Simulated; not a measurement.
**Mo6Cl (slab): density, localisation and related maps**

Input file:

```
crystal:
  lattice:
    - [4.4001385488, 0.0, 0.0]
    - [-2.2000692744, 3.8106317634, 0.0]
    - [0.0, 0.0, 21.2005753829]
  atoms:
    - { symbol: Mo, position: [0.6666666667, 0.3333333333, 0.1886741245] }
    - { symbol: Mo, position: [0.3333333333, 0.6666666667, 0.2310396973] }
    - { symbol: Mo, position: [0.0, 0.0, 0.2734052701] }
    - { symbol: Mo, position: [0.6666666667, 0.3333333333, 0.3124362099] }
    - { symbol: Mo, position: [0.3333333333, 0.6666666667, 0.3502635551] }
    - { symbol: Mo, position: [0.0, 0.0, 0.3868090953] }
    - { symbol: Cl, position: [0.5, 0.0, 0.5570874927], spin: 1.0 }
basis:
  ecutwfc: 420
kpoints:
  mp_grid: { grid: [6, 6, 1] }
hamiltonian:
  xc: lda
  pseudopotentials: { kind: paw, paw: { folder: soft_1 } }
scf:
  occupations: { method: gaussian, width: 0.1 }
output:
  forces: true
  eigenvalues: true
  populations: true
  write_density: true
  write_potential: true
  elf: true
  volumetric_format: npy
magnetization:
  spin_polarized: true
efield:
  axis: 3
  dipole_correction: true
  ramp_width: 0.04
```

Launched as:

```sh
dft run input.yaml --threads 2 --pin off --max-ram 6144MiB --backend cpu --events-out ev --progress --plain --runs-dir out
```

A point of a scan over the structure, not its minimum; not relaxed (largest force 1.7 eV/Å); PAW files of the earlier set (soft_1); spin-polarised.

Computed with DFT LDA, scalar-relativistic, plane waves, PAW.

The density is the valence pseudo-density of a PAW calculation; it isn't the true density close to the nuclei.

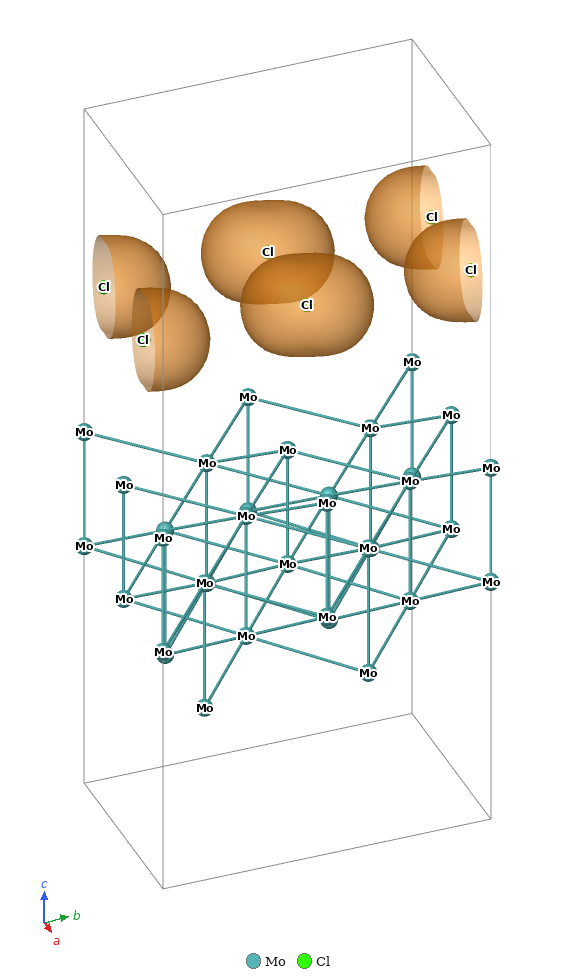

Figure 1. Isosurface of the magnetisation density (up minus down) at +0.015 e/Å³ (orange), seen slightly off an axis. Sticks mark near contacts.

Which atoms carry the moments, and with what signs?

The spin density sits on Cl: +0.6 μB in one cell of 7 atoms: a single local moment. The cell of the calculation (7 atoms) carries 0.5 μB of net spin moment.

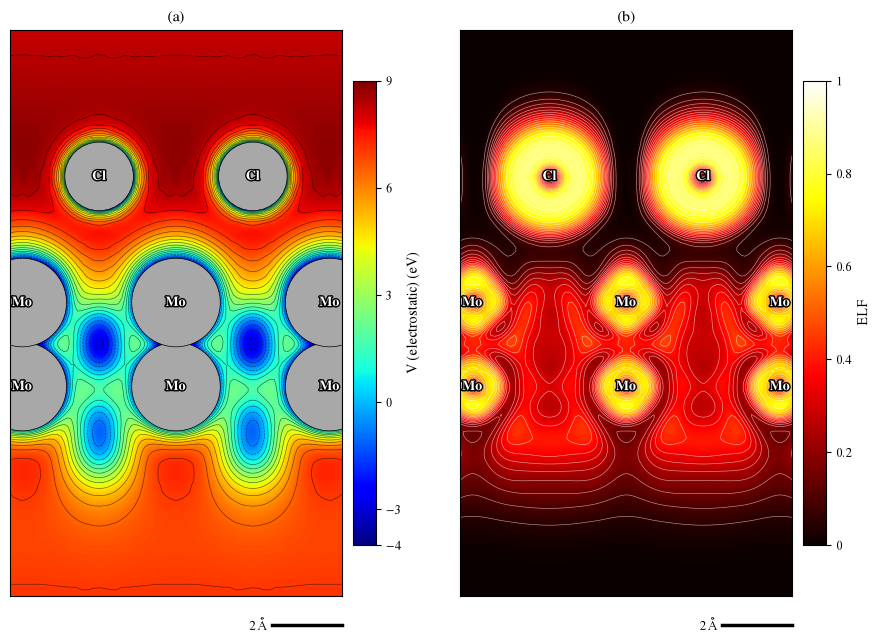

Figure 2. (a) electrostatic potential (local pseudopotential plus Hartree) felt by an electron; (b) ELF on the (010) plane of the calculation cell, a cut from vacuum to vacuum. Grey discs cover the atomic cores in the potential map.

Describe what can be read from this map.

Atoms in the plane: Mo and Cl. Mo–Mo (2.40 Å): the ELF is about 0.40 at the midpoint. Mo–Cl (4.23 Å): the ELF is about 0.05 at the midpoint (no localised pair shows between them). Cl–Cl (4.40 Å): the ELF is about 0 at the midpoint; no shared electron pair shows on this line. The features right at Mo lie inside the PAW spheres, where the map follows smoothed inner orbitals and isn't to be read closely.

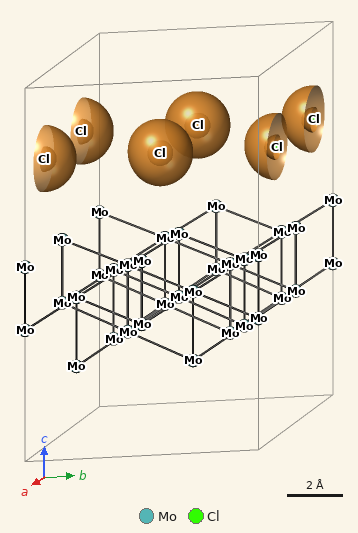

Figure 3. Isosurface of the ELF at 0.75 (orange), seen slightly off an axis. Core shells and regions of very low density are left out. Sticks mark near contacts.

What do the ELF domains correspond to?

At this value the surface marks out one region wrapped around Cl (its valence shell), counted in one cell of 7 atoms. Counts are for one cell; the picture repeats the cell along the surface.

Does the calculation make it a metal, or give it a gap?

It is gapless in this calculation (a metal or semimetal).

The LDA single point behind this (7 atoms in its input) took 2.1 min (wall time) on 2 threads of Intel Xeon Platinum 8488C (Sapphire Rapids), with a peak memory of 1.3 GiB. The host was shared, and the program was a development build.
